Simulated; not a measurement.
# BeMe(NMe2) (C₃H₉BeN): reading failed and doubtful runs

Aim: try 3 inputs for BeMe(NMe2) (C₃H₉BeN) as typed, read how each ends, and find what has to change.

Method: the settings change from run to run; program: unnamed code, Gaussian basis.

## (1) The relaxed structure

The geometry comes from an earlier relaxation with PBE-D4/def2-SVP; it is a stationary point, not always the lowest conformer.

14 atoms, charge 0, spin multiplicity 1.

Atoms are counted from 1 here; the program's logs count them from 0.

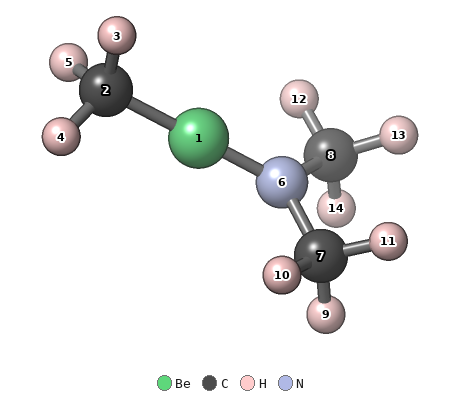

The geometry (beryllium green, carbon dark grey, hydrogen pink, nitrogen light blue); atoms are numbered from 1 in the order of the file.

## (2) Try 1

The input, in.yaml:

```yaml
crystal:
  periodic: [false, false, false]
  atoms:
    - {symbol: Be, position_ang: [0.008262, -0.009760, 0.960579]}
    - {symbol: C, position_ang: [0.000092, -0.020970, 2.643913]}
    - {symbol: H, position_ang: [0.971047, -0.331744, 3.087181]}
    - {symbol: H, position_ang: [-0.772027, -0.711297, 3.051272]}
    - {symbol: H, position_ang: [-0.236496, 0.981612, 3.065245]}
    - {symbol: N, position_ang: [0.005050, 0.003190, -0.558418]}
    - {symbol: C, position_ang: [-0.358869, -1.143942, -1.368112]}
    - {symbol: C, position_ang: [0.365604, 1.163379, -1.350781]}
    - {symbol: H, position_ang: [-1.234303, -0.930929, -2.030085]}
    - {symbol: H, position_ang: [-0.630220, -2.013007, -0.732688]}
    - {symbol: H, position_ang: [0.476476, -1.469563, -2.036006]}
    - {symbol: H, position_ang: [0.637069, 2.022826, -0.702448]}
    - {symbol: H, position_ang: [1.239958, 0.962143, -2.017819]}
    - {symbol: H, position_ang: [-0.471643, 1.498081, -2.011824]}
basis:
  gaussian: {orbitals: "6-31++G**", fitting: {mean_field: cc-pVTZ-jkfit}}
total_charge: 1
magnetization: {spin_polarized: false, initial_magnetization: 1}
hamiltonian: {xc: {name: wB97X-V}}
```

Launch:

```console
$ dft run in.yaml --threads 2 --pin off --events-out ev --progress --plain --max-ram 4352MiB
```

The program printed:

```text
Functional definition: wB97X-V
  name "wB97X-V"
  cite "Mardirossian & Head-Gordon, Phys. Chem. Chem. Phys. 16, 9904 (2014) doi:10.1039/C3CP54374A"
  cite "Becke, J. Chem. Phys. 107, 8554 (1997) doi:10.1063/1.475007"
  cite "Vydrov & Van Voorhis, J. Chem. Phys. 133, 244103 (2010) doi:10.1063/1.3521275"
  parameter omega = 0.3/bohr
  parameter cx = 0.167
  parameter cx1 = 0.603
  parameter cx2 = 1.194
  parameter css0 = 0.556
  parameter css1 = -0.257
  parameter cos0 = 1.219
  parameter cos1 = -1.850
  parameter b = 6.0
  parameter c = 0.01
  exchange = spin_sum(e_x_unif_sr(omega)*poly(b97_u_x, 1 - cx, cx1, cx2)) + cx*exact_x_sr(omega) + exact_x_lr(omega)
  correlation = spin_sum(e_c_pw_same_spin*poly(b97_u_same, css0, css1))
      + integral(e_c_pw_opposite_spin*poly(b97_u_opposite, cos0, cos1)) + vv10(b, c)
Error: <dir> the basis set cc-pVTZ-JKFIT has no functions for Be
```

Wall time 0.1 s (2 threads of Arm Neoverse N1, shared host).

What is wrong: Refused before any calculation. The fitting set named has no entry for an element of this molecule. Cure: leave the fitting key out, or name a set that covers all elements and suits the basis. The input also asks for charge 1 and multiplicity 2, not those of the species named; set them back first.

## (3) Try 2

The input, in.yaml:

```yaml
crystal:
  periodic: [false, false, false]
  atoms:
    - {symbol: Be, position_ang: [0.092348, -0.163836, 1.101129]}
    - {symbol: C, position_ang: [-0.079574, -0.065419, 2.597390]}
    - {symbol: H, position_ang: [1.120935, -0.320368, 3.133107]}
    - {symbol: H, position_ang: [-0.715446, -0.853900, 2.946879]}
    - {symbol: H, position_ang: [-0.302934, 1.151613, 3.124131]}
    - {symbol: N, position_ang: [-0.199464, 0.009641, -0.610409]}
    - {symbol: C, position_ang: [-0.327281, -1.130642, -1.350596]}
    - {symbol: C, position_ang: [0.449119, 1.117130, -1.446211]}
    - {symbol: H, position_ang: [-1.308992, -1.156017, -1.981879]}
    - {symbol: H, position_ang: [-0.610139, -2.025801, -0.527056]}
    - {symbol: H, position_ang: [0.584784, -1.480684, -2.125299]}
    - {symbol: H, position_ang: [0.563153, 2.051698, -0.671164]}
    - {symbol: H, position_ang: [1.239820, 0.950574, -2.022544]}
    - {symbol: H, position_ang: [-0.390190, 1.467008, -2.078748]}
basis:
  gaussian: {orbitals: def2-TZVP, nuclear_model: gaussian}
hamiltonian: {xc: {name: B2PLYP}, dispersion: d2}
scf: {lower_state_search: full}
output: {forces: true}
```

The command is unchanged.

The program printed:

```text
Error: YAML parse error: error: line 20 column 47: hamiltonian.dispersion: `d2` is not `none`, `rvv10`, `d3bj`, `d3bjatm`, `d4` or a map `{method: …, s8: …, a1: …, a2_bohr: …}` (numbers without units, a2 in bohr) or `{method: …, functional: …}`
  --> <input>:20:47
   |
18 | basis:
19 |   gaussian: {orbitals: def2-TZVP, nuclear_model: gaussian}
20 | hamiltonian: {xc: {name: B2PLYP}, dispersion: d2}
   |                                               ^ hamiltonian.dispersion: `d2` is not `none`, `rvv10`, `d3bj`, `d3bjatm`, `d4` or a map `{method: …, s8: …, a1: …, a2_bohr: …}` (numbers without units, a2 in bohr) or `{method: …, functional: …}`
21 | scf: {lower_state_search: full}
22 | output: {forces: true}
   |
```

Run time: 0.05 s. Hardware: 2 threads of Arm Neoverse N1, shared host.

**Diagnosis.** Refused before any calculation. d2 isn't among the dispersion terms that the program offers. Its coordinates are also moved off the relaxed structure. Cure: name d3bj, d3bjatm, d4 or rvv10, or leave the key out.

## (4) Try 3

The input, in.yaml:

```yaml
crystal:
  periodic: [false, false, false]
  atoms:
    - {symbol: Be, position_ang: [0.008262, -0.009760, 0.960579]}
    - {symbol: C, position_ang: [0.000092, -0.020970, 2.643913]}
    - {symbol: H, position_ang: [0.971047, -0.331744, 3.087181]}
    - {symbol: H, position_ang: [-0.772027, -0.711297, 3.051272]}
    - {symbol: H, position_ang: [-0.236496, 0.981612, 3.065245]}
    - {symbol: N, position_ang: [0.005050, 0.003190, -0.558418]}
    - {symbol: C, position_ang: [-0.358869, -1.143942, -1.368112]}
    - {symbol: C, position_ang: [0.365604, 1.163379, -1.350781]}
    - {symbol: H, position_ang: [-1.234303, -0.930929, -2.030085]}
    - {symbol: H, position_ang: [-0.630220, -2.013007, -0.732688]}
    - {symbol: H, position_ang: [0.476476, -1.469563, -2.036006]}
    - {symbol: H, position_ang: [0.637069, 2.022826, -0.702448]}
    - {symbol: H, position_ang: [1.239958, 0.962143, -2.017819]}
    - {symbol: H, position_ang: [-0.471643, 1.498081, -2.011824]}
basis:
  gaussian: {orbitals: "6-31G*"}
hamiltonian: {xc: {name: PBE0}, dispersion: d4}
scf: {omitted_lower_state_checks: [starts]}
output: {forces: true}
```

Launched as before.

The program printed:

```text
Functional definition: PBE0
  name "PBE0"
  cite "Adamo & Barone, J. Chem. Phys. 110, 6158 (1999) doi:10.1063/1.478522"
  cite "Perdew, Burke & Ernzerhof, Phys. Rev. Lett. 77, 3865 (1996) doi:10.1103/PhysRevLett.77.3865"
  parent pbe
  parameter a = 0.25
  parameter kappa = 0.804
  parameter beta = 0.06672455060314922
  exchange = (1 - a)*pbe_x(kappa = kappa, mu = beta*pi^2/3) + a*exact_x
  correlation = pbe_c(beta = beta)
these checks for a lower state are left out or cut short: starts
997 factors; integrals over basis functions are off by at most 7.2e-4 eV
mean field evaluation 1: about -5133.9878 eV, gradient 6.3e1 eV
mean field evaluation 2: about -5126.6180 eV, gradient 8.3e1 eV
mean field evaluation 4: about -5142.8815 eV, gradient 3.0e0 eV
mean field evaluation 8: about -5143.2586 eV, gradient 2.0e-1 eV
mean field evaluation 16: about -5143.2588 eV, gradient 1.1e-5 eV
mean field -5143.25875288 eV, -189.0112729424 hartree, gradient 1.1e-5 eV, S^2 0.000000; 0 other end points of the search recorded, 0 dependent functions left out
the calculation of the forces begins
reference -5143.25877334 eV, -189.0112736941 hartree; 19, 19 occupied and 74, 74 virtual orbitals, 997 factors
Total energy: -5143.44399718 eV, -189.0180805448 hartree
Atom 0 at     0.008262    -0.009760     0.960579 Å, force     0.009170     0.000417    -0.403357 eV/Å
Atom 1 at     0.000092    -0.020970     2.643913 Å, force    -0.030013     0.004319     0.635206 eV/Å
Atom 2 at     0.971047    -0.331744     3.087181 Å, force    -0.404555     0.129594    -0.197688 eV/Å
Atom 3 at    -0.772027    -0.711297     3.051272 Å, force     0.322092     0.277153    -0.175996 eV/Å
Atom 4 at    -0.236496     0.981612     3.065245 Å, force     0.104927    -0.409255    -0.181820 eV/Å
Atom 5 at     0.005050     0.003190    -0.558418 Å, force    -0.004530     0.001099     0.019359 eV/Å
Atom 6 at    -0.358869    -1.143942    -1.368112 Å, force    -0.043755    -0.139458    -0.202009 eV/Å
Atom 7 at     0.365604     1.163379    -1.350781 Å, force     0.044928     0.142717    -0.200213 eV/Å
Atom 8 at    -1.234303    -0.930929    -2.030085 Å, force     0.359994    -0.058465     0.293010 eV/Å
Atom 9 at    -0.630220    -2.013007    -0.732688 Å, force     0.121306     0.387415    -0.230920 eV/Å
Atom 10 at     0.476476    -1.469563    -2.036006 Å, force    -0.326776     0.157052     0.294548 eV/Å
Atom 11 at     0.637069     2.022826    -0.702448 Å, force    -0.121152    -0.384496    -0.236543 eV/Å
Atom 12 at     1.239958     0.962143    -2.017819 Å, force    -0.359225     0.053835     0.293993 eV/Å
Atom 13 at    -0.471643     1.498081    -2.011824 Å, force     0.327590    -0.161927     0.292430 eV/Å
Dipole moment:    -0.002929     0.002007    -0.131457 e Å
Checks for a lower state left out: starts
```

It took 3.8 s on 2 threads of Arm Neoverse N1, shared host.

The program accepted this input and the run converged.

## (5) Summary

| try | level | ended | cause | time |
| --- | --- | --- | --- | --- |
| 1 | wB97X-V/6-31++G** | refused | the fitting set named has no entry for an element of this molecule | 0.1 s |
| 2 | B2PLYP/def2-TZVP | refused | d2 isn't among the dispersion terms that the program offers | 0.05 s |
| 3 | PBE0/6-31G* | converged |  | 3.8 s |

**Reading.** 2 refused, 1 converged. A refusal costs next to no computing time.
